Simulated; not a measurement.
# TePb (Fm-3m): lattice thermal conductivity

Wanted: κ(T), lifetimes and mean free paths for TePb.

What experiment has found for this phase:
- thermal conductivity 2.4 W/m/K near room temperature (given in “Ultralow thermal conductivity from transverse acoustic phonon suppression in distorted crystalline \alpha-MgAgSb”, 2020, arxiv:2001.07070)
- thermal conductivity 2.4 W/m/K near room temperature (given in “Ultralow thermal conductivity from transverse acoustic phonon suppression in distorted crystalline α-MgAgSb”, 2020, pmc:7029039)

Program: an electronic-structure code. Level of theory: DFT LDA, scalar-relativistic, plane waves, PAW; PAW set soft_1, in the first sound run; inputs show where later runs differ. Results are calculated unless marked as measured.

Experimental background.

For PbTe, rocksalt (melt-grown single-crystal fragment, about 42 um across, 125 K), “Correlated local dipoles in PbTe” (2017, arxiv:1709.02863) gives, by single-crystal x-ray diffraction: lattice constant a (cubic lattice constant a at 125 K) 6.4397 ± 0.0001 Å.

“Lattice Properties of PbX (X = S, Se, Te): Experimental Studies and ab initio Calculations Including Spin-Orbit Effects” (2008, arxiv:0808.3152) quotes from earlier work for PbTe, rock salt (bulk crystal, 5 K): infrared mode (TO at Gamma) 18 cm⁻¹ [soft, strongly anharmonic mode near a ferroelectric instability].

This is a report of a sequence of runs, with most program output left out.

## 1. Starting point

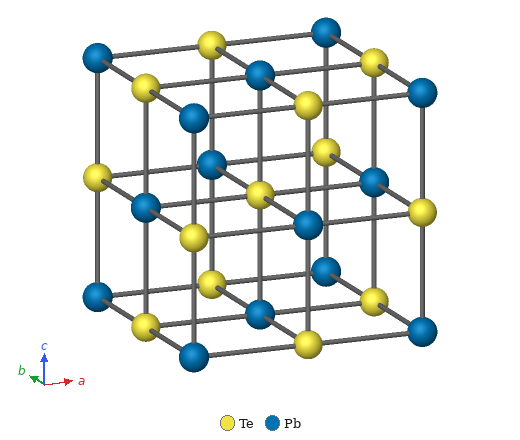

The starting structure, seen slightly off an axis (tellurium yellow, lead blue). This picture shows the conventional cell, with its axes. Some periodic images of atoms are drawn too.

Coordinates:

```cif
data_structure
_symmetry_space_group_name_H-M 'P 1'
_symmetry_Int_Tables_number 1
_cell_length_a 4.5693
_cell_length_b 4.5693
_cell_length_c 4.5693
_cell_angle_alpha 60.000
_cell_angle_beta 60.000
_cell_angle_gamma 60.000
_cell_volume 67.46
loop_
_atom_site_label
_atom_site_type_symbol
_atom_site_fract_x
_atom_site_fract_y
_atom_site_fract_z
_atom_site_occupancy
Te1 Te 0.50000 0.50000 0.50000 1
Pb2 Pb 0.00000 0.00000 0.00000 1
```

## 2. Probe on a coarse mesh

Before spending time, one coarse run tells the gap and the pressure of the starting cell.

The input, input.yaml:

```yaml
crystal:
  lattice:
    - [0.0, 3.231, 3.231]
    - [3.231, 0.0, 3.231]
    - [3.231, 3.231, 0.0]
  atoms:
    - { symbol: Te, position: [0.5, 0.5, 0.5] }
    - { symbol: Pb, position: [0.0, 0.0, 0.0] }
kpoints:
  mp_grid: { grid: [6, 6, 6] }
hamiltonian:
  xc: lda
  pseudopotentials: { kind: paw, paw: { folder: soft_1 }, xc_functional: pbe }
scf:
  occupations: { method: gaussian, width: 0.1 }
  lower_state_search: "off"
output:
  forces: true
  stress: true
  eigenvalues: true
```

Launch:

```sh
$ dft run input.yaml --threads 18 --pin off --max-ram 92160MiB --backend cuda --events-out ev --progress --plain --runs-dir out --max-vram 78GiB
```

The job ended after 0.8 s (1 × NVIDIA GB200 with 18 threads of Arm Neoverse V2, shared host; peak memory 1.1 GiB; 1.5 s of CPU time).

Numbers from this step:

| Property | Result |
| --- | --- |
| pressure | -1.695 GPa |
| volume per atom | 33.73 Å³/atom |
| gap on the k-mesh | 0.6560 eV |

The start is under -1.7 GPa at this level and looks like an insulator or semiconductor on this mesh.

## 3. Relaxation

The vibrations must be taken about the equilibrium of this functional, not about the starting cell, so the structure is relaxed.

input.yaml, the sections that differ from step 2:

```yaml
kpoints:
  mp_grid: { grid: [8, 8, 8] }
scf:
  occupations: { method: gaussian, width: 0.02 }
  lower_state_search: "off"
relax:
  adjacent_minimum: "off"
  f_tol: 0.005
  max_steps: 80
  cell: { stress_tol: 0.05 }
# crystal, hamiltonian, output: as in step 2
```

Run time: 2.8 s. Hardware: 1 × NVIDIA GB200 with 18 threads; peak memory 1.1 GiB; 5.2 s of CPU time.

Relaxation path:

| step | energy less that of the first step (eV) | largest force component (eV/Å) | pressure (GPa) | volume (Å³) |
| --- | --- | --- | --- | --- |
| 1 | 0.0000 | 0.0000 | -1.70 | 67.46 |
| 2 | -0.0127 | 0.0000 | 0.67 | 64.09 |
| 3 | -0.0143 | 0.0000 | -0.05 | 65.01 |
| 4* | -0.0138 | 0.0000 | -0.05 | 65.01 |

Relaxation steps marked * repeat the geometry before them on a plane-wave basis chosen anew for their cell, so energy and pressure can jump there.

Forces are held to the 48 operations that the run works with; a distortion that breaks them can't arise in this run.

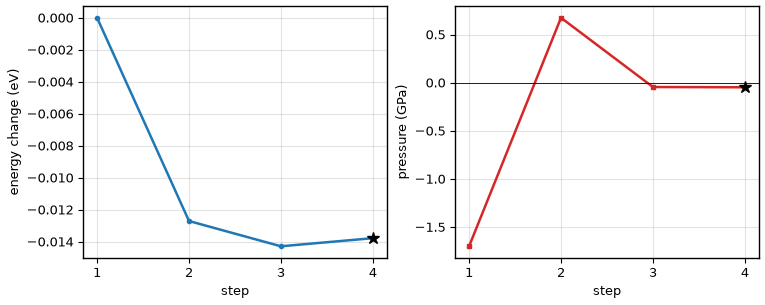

Energy and pressure along the relaxation. Stars mark steps on a basis chosen anew.

| conventional cell, symmetrised | before | after | change |
| --- | --- | --- | --- |
| a (Å) | 6.462 | 6.383 | -1.2 % |
| b (Å) | 6.462 | 6.383 | -1.2 % |
| c (Å) | 6.462 | 6.383 | -1.2 % |
| volume (Å³/atom) | 33.73 | 32.51 | -3.6 % |

Final coordinates:

```cif
data_structure
_symmetry_space_group_name_H-M 'P 1'
_symmetry_Int_Tables_number 1
_cell_length_a 4.5134
_cell_length_b 4.5134
_cell_length_c 4.5134
_cell_angle_alpha 60.000
_cell_angle_beta 60.000
_cell_angle_gamma 60.000
_cell_volume 65.01
loop_
_atom_site_label
_atom_site_type_symbol
_atom_site_fract_x
_atom_site_fract_y
_atom_site_fract_z
_atom_site_occupancy
Te1 Te 0.50000 0.50000 0.50000 1
Pb2 Pb 0.00000 0.00000 0.00000 1
```

This step gave:

- pressure: -0.04787 GPa
- gap on the k-mesh: 0.5784 eV
- volume per atom: 32.51 Å³/atom

The relaxation ends with a pressure of -0.05 GPa.

## 4. A second relaxation

The relaxation is run once more from where the first one ended, as the script does after a large change of volume or of the gap, with mesh and occupations reviewed.

input.yaml, the sections that differ from step 3:

```yaml
crystal:
  lattice:
    - [0.0, 3.1914407362, 3.1914407362]
    - [3.1914407362, 0.0, 3.1914407362]
    - [3.1914407362, 3.1914407362, 0.0]
  atoms:
    - { symbol: Te, position: [0.5, 0.5, 0.5] }
    - { symbol: Pb, position: [0.0, 0.0, 0.0] }
kpoints:
  mp_grid: { grid: [10, 10, 10] }
# hamiltonian, scf, output, relax: as in step 3
```

Run time: 2.4 s. Hardware: 1 × NVIDIA GB200 with 18 threads; peak memory 1.1 GiB.

Little changed from the start: no atom moved by 0.005 Å and no cell edge by 0.1 %.

Numbers from this step:

```yaml
pressure: 0.02592 GPa
gap_on_the_k_mesh: 0.5748 eV
volume_per_atom: 32.45 Å³/atom
```

## 5. Relaxing to small residual forces and stress

The thresholds are tightened for a last relaxation ahead of the phonons, and where mesh or smearing change with them the cell follows.

input.yaml, the sections that differ from step 4:

```yaml
crystal:
  lattice:
    - [0.0, 3.1895962883, 3.1895962883]
    - [3.1895962883, 0.0, 3.1895962883]
    - [3.1895962883, 3.1895962883, 0.0]
  atoms:
    - { symbol: Te, position: [0.5, 0.5, 0.5] }
    - { symbol: Pb, position: [0.0, 0.0, 0.0] }
scf:
  occupations: { method: fixed }
  lower_state_search: "off"
relax:
  adjacent_minimum: "off"
  f_tol: 0.001
  max_steps: 60
  cell: { stress_tol: 0.01 }
# kpoints, hamiltonian, output: as in step 4
```

The job ended after 2.5 s (1 × NVIDIA GB200 with 18 threads; peak memory 1.1 GiB).

Little changed from the start: no atom moved by 0.005 Å and no cell edge by 0.1 %.

This step gave:

```
pressure          : 4.32e-5 GPa
gap on the k-mesh : 0.5760 eV
volume per atom   : 32.47 Å³/atom
```

The residual pressure is 4.3e-5 GPa, small enough for phonons.

## 6. A new level, relaxed again

The functional, the potentials or the cutoff change, so the crystal is relaxed again at the new setting.

This step: DFT LDA, spin-orbit coupling, plane waves, PAW; PAW set soft_1.

input.yaml, the sections that differ from step 5:

```yaml
crystal:
  lattice:
    - [0.0, 3.1901594752, 3.1901594752]
    - [3.1901594752, 0.0, 3.1901594752]
    - [3.1901594752, 3.1901594752, 0.0]
  atoms:
    - { symbol: Te, position: [0.5, 0.5, 0.5] }
    - { symbol: Pb, position: [0.0, 0.0, 0.0] }
hamiltonian:
  xc: lda
  pseudopotentials: { kind: paw_fr, paw: { folder: soft_1 }, xc_functional: pbe }
magnetization:
  noncollinear: true
  spin_orbit: true
# kpoints, scf, output, relax: as in step 5
```

Elapsed: 5.6 s, on 1 × NVIDIA GB200 with 18 threads; peak memory 1.2 GiB; 37 s of CPU time.

Step by step:

| step | energy less that of the first step (eV) | largest force component (eV/Å) | pressure (GPa) | volume (Å³) |
| --- | --- | --- | --- | --- |
| 1 | 0.0000 | 0.0000 | -0.28 | 64.93 |
| 2 | -0.0005 | 0.0000 | 0.11 | 64.40 |
| 3 | -0.0005 | 0.0000 | 0.00 | 64.55 |
| 4* | -0.0003 | 0.0000 | 0.00 | 64.55 |

Relaxation steps marked * repeat the geometry before them on a plane-wave basis chosen anew for their cell, so energy and pressure can jump there.

The run keeps the 48 symmetry operations that it works with, so distortions that break them were not tested.

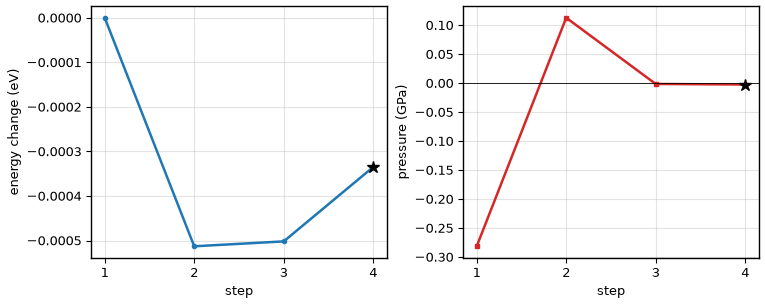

Energy and pressure along the relaxation. Stars mark steps on a basis chosen anew.

| conventional cell, symmetrised | before | after | change |
| --- | --- | --- | --- |
| a (Å) | 6.380 | 6.368 | -0.2 % |
| b (Å) | 6.380 | 6.368 | -0.2 % |
| c (Å) | 6.380 | 6.368 | -0.2 % |
| volume (Å³/atom) | 32.47 | 32.27 | -0.6 % |

The relaxed structure:

```xyz
2
Lattice="0.0000 3.1838 3.1838 3.1838 0.0000 3.1838 3.1838 3.1838 0.0000" Properties=species:S:1:pos:R:3 pbc="T T T"
Te    3.1838    3.1838    3.1838
Pb    0.0000    0.0000    0.0000
```

Numbers from this step:

```yaml
pressure: -0.002424 GPa
gap_on_the_k_mesh: 0.2188 eV
volume_per_atom: 32.27 Å³/atom
```

The residual pressure is -0.0024 GPa, small enough for phonons.

## 7. Third-order constants on small settings

A small supercell and a short cutoff cost little, and show how far such settings carry.

The input, input.yaml:

```yaml
crystal:
  lattice:
    - [0.0, 3.1838397337, 3.1838397337]
    - [3.1838397337, 0.0, 3.1838397337]
    - [3.1838397337, 3.1838397337, 0.0]
  atoms:
    - { symbol: Te, position: [0.5, 0.5, 0.5] }
    - { symbol: Pb, position: [0.0, 0.0, 0.0] }
kpoints:
  mp_grid: { grid: [12, 12, 12] }
hamiltonian:
  xc: lda
  pseudopotentials: { kind: paw_fr, paw: { folder: soft_1 }, xc_functional: pbe }
scf:
  occupations: { method: fixed }
  lower_state_search: "off"
output:
  eigenvalues: true
magnetization:
  noncollinear: true
  spin_orbit: true
phonons:
  method: fd
  qmesh: [4, 4, 4]
  temperatures: { t_max: 1000, t_step: 50 }
  qpath:
    path:
      - [[0.0, 0.0, 0.0], [0.5, 0.0, 0.5], [0.5, 0.25, 0.75], [0.375, 0.375, 0.75], [0.0, 0.0, 0.0], [0.5, 0.5, 0.5], [0.625, 0.25, 0.625], [0.5, 0.25, 0.75], [0.5, 0.5, 0.5], [0.375, 0.375, 0.75]]
      - [[0.625, 0.25, 0.625], [0.5, 0.0, 0.5]]
    npoints: 10
  third_order: { supercell: [2, 2, 2], pair_cutoff: 3.334 }
  lattice_thermal_conductivity:
    qmesh: [17, 17, 17]
    temperatures: [100.0, 150.0, 200.0, 300.0, 400.0, 500.0, 600.0, 800.0]
    isotope_mass_variance:
      - { species: Pb, variance: 1.944e-05 }
      - { species: Te, variance: 0.0002839 }
  dielectric: false
```

Elapsed: 4.9 min, on 1 × NVIDIA GB200 with 18 threads; peak memory 4.6 GiB.

Numbers from this step:

```
Γ frequencies                                     : 0, 0, 0, 26.44, 26.44, 26.44 cm⁻¹ (negative: imaginary)
lowest frequency on the path                      : 0 cm⁻¹
zero-point energy                                 : 0.02587 eV/cell
point group                                       : m-3m
highest frequency, solved or plainly interpolated : 123.5 cm⁻¹
Debye temperature (second moment)                 : 138 K
κ at 300 K (relaxation time)                      : 3.094 W/m/K
κ at 300 K (full solution)                        : 4.031 W/m/K
dipole term                                       : none
mean free path at half of κ                       : 8.48 nm
share of κ above the three lowest branches        : 0.241
third-order blocks                                : 38
periodic aliases dropped                          : 0
largest relative sum-rule correction              : 0.08053
displaced cells, third order                      : 22
```

W/m/K. Kappa, by row:

| T (K) | RTA xx | RTA yy | RTA zz | full xx | full yy | full zz | coherence part xx | coherence part yy | coherence part zz | ending | iterations | least Ritz value |
| --- | --- | --- | --- | --- | --- | --- | --- | --- | --- | --- | --- | --- |
| 100 | 9.06 | 9.06 | 9.06 | 11.6 | 11.6 | 11.6 | 0.02706 | 0.02706 | 0.02706 | converged | 8 | 0.568 |
| 150 | 6.078 | 6.078 | 6.078 | 7.86 | 7.86 | 7.86 | 0.03641 | 0.03641 | 0.03641 | converged | 8 | 0.561 |
| 200 | 4.588 | 4.588 | 4.588 | 5.959 | 5.959 | 5.959 | 0.04357 | 0.04357 | 0.04357 | converged | 8 | 0.557 |
| 300 | 3.094 | 3.094 | 3.094 | 4.031 | 4.031 | 4.031 | 0.05449 | 0.05449 | 0.05449 | converged | 8 | 0.553 |
| 400 | 2.347 | 2.347 | 2.347 | 3.058 | 3.058 | 3.058 | 0.0629 | 0.0629 | 0.0629 | converged | 8 | 0.552 |
| 500 | 1.899 | 1.899 | 1.899 | 2.472 | 2.472 | 2.472 | 0.06982 | 0.06982 | 0.06982 | converged | 8 | 0.55 |
| 600 | 1.601 | 1.601 | 1.601 | 2.081 | 2.081 | 2.081 | 0.0757 | 0.0757 | 0.0757 | converged | 8 | 0.55 |
| 800 | 1.231 | 1.231 | 1.231 | 1.592 | 1.592 | 1.592 | 0.08521 | 0.08521 | 0.08521 | converged | 8 | 0.549 |

This rung gives 3.09 W/(m K) at 300 K by relaxation time, but with 16 atoms, 1 neighbour distance inside the cutoff and a 17×17×17 mesh it is a test, not the conductivity of the crystal.

## 8. Summary of results

```
conductivity : not obtained on sound settings
```

What this shows: No conductivity was obtained: no run with a large enough supercell and cutoff finished.

Comparison with the measured values:

| quantity | measured | LDA | LDA spin-orbit |
| --- | --- | --- | --- |
| lattice constant a (Å) | 6.4397 | 6.380 (-0.9 %) | 6.368 (-1.1 %) |
| infrared mode, TO at Gamma (cm⁻¹) | 18 | - | 26 (+46.9 %) |

Measured values from arxiv:1709.02863 (2017) and arxiv:0808.3152 (2008).

Verdict: For the lattice constant a, of the levels listed nearest comes LDA (-0.9 %, fair agreement) and farthest LDA spin-orbit (-1.1 %, fair agreement). The infrared mode is off by +46.9 %: a clear miss. The grades are ours: good and fair within 0.7 and 1.5 % for the lattice constant a and 3 and 7 % for the infrared mode. Zero-point motion and thermal expansion (measured at up to 125 K) are not in the computed lattice constants and infrared mode.

[Logs are printed without paths, hosts, clocks, repeated set-up lines and the standing remarks that a program may print on its own settings, such as how far it seeks lower states.]

[Hosts, paths, dates, database ids (printed as entryN), source tags and the programs' standing remarks are cut or masked in the printed files.]

[A step with changed settings may run another functional than the one named; its input shows which.]

[Pressures of single members of a volume series are the stress at the run's cutoff; with an incomplete basis they can lie off −dE/dV of the same runs, and they are not shown converged.]
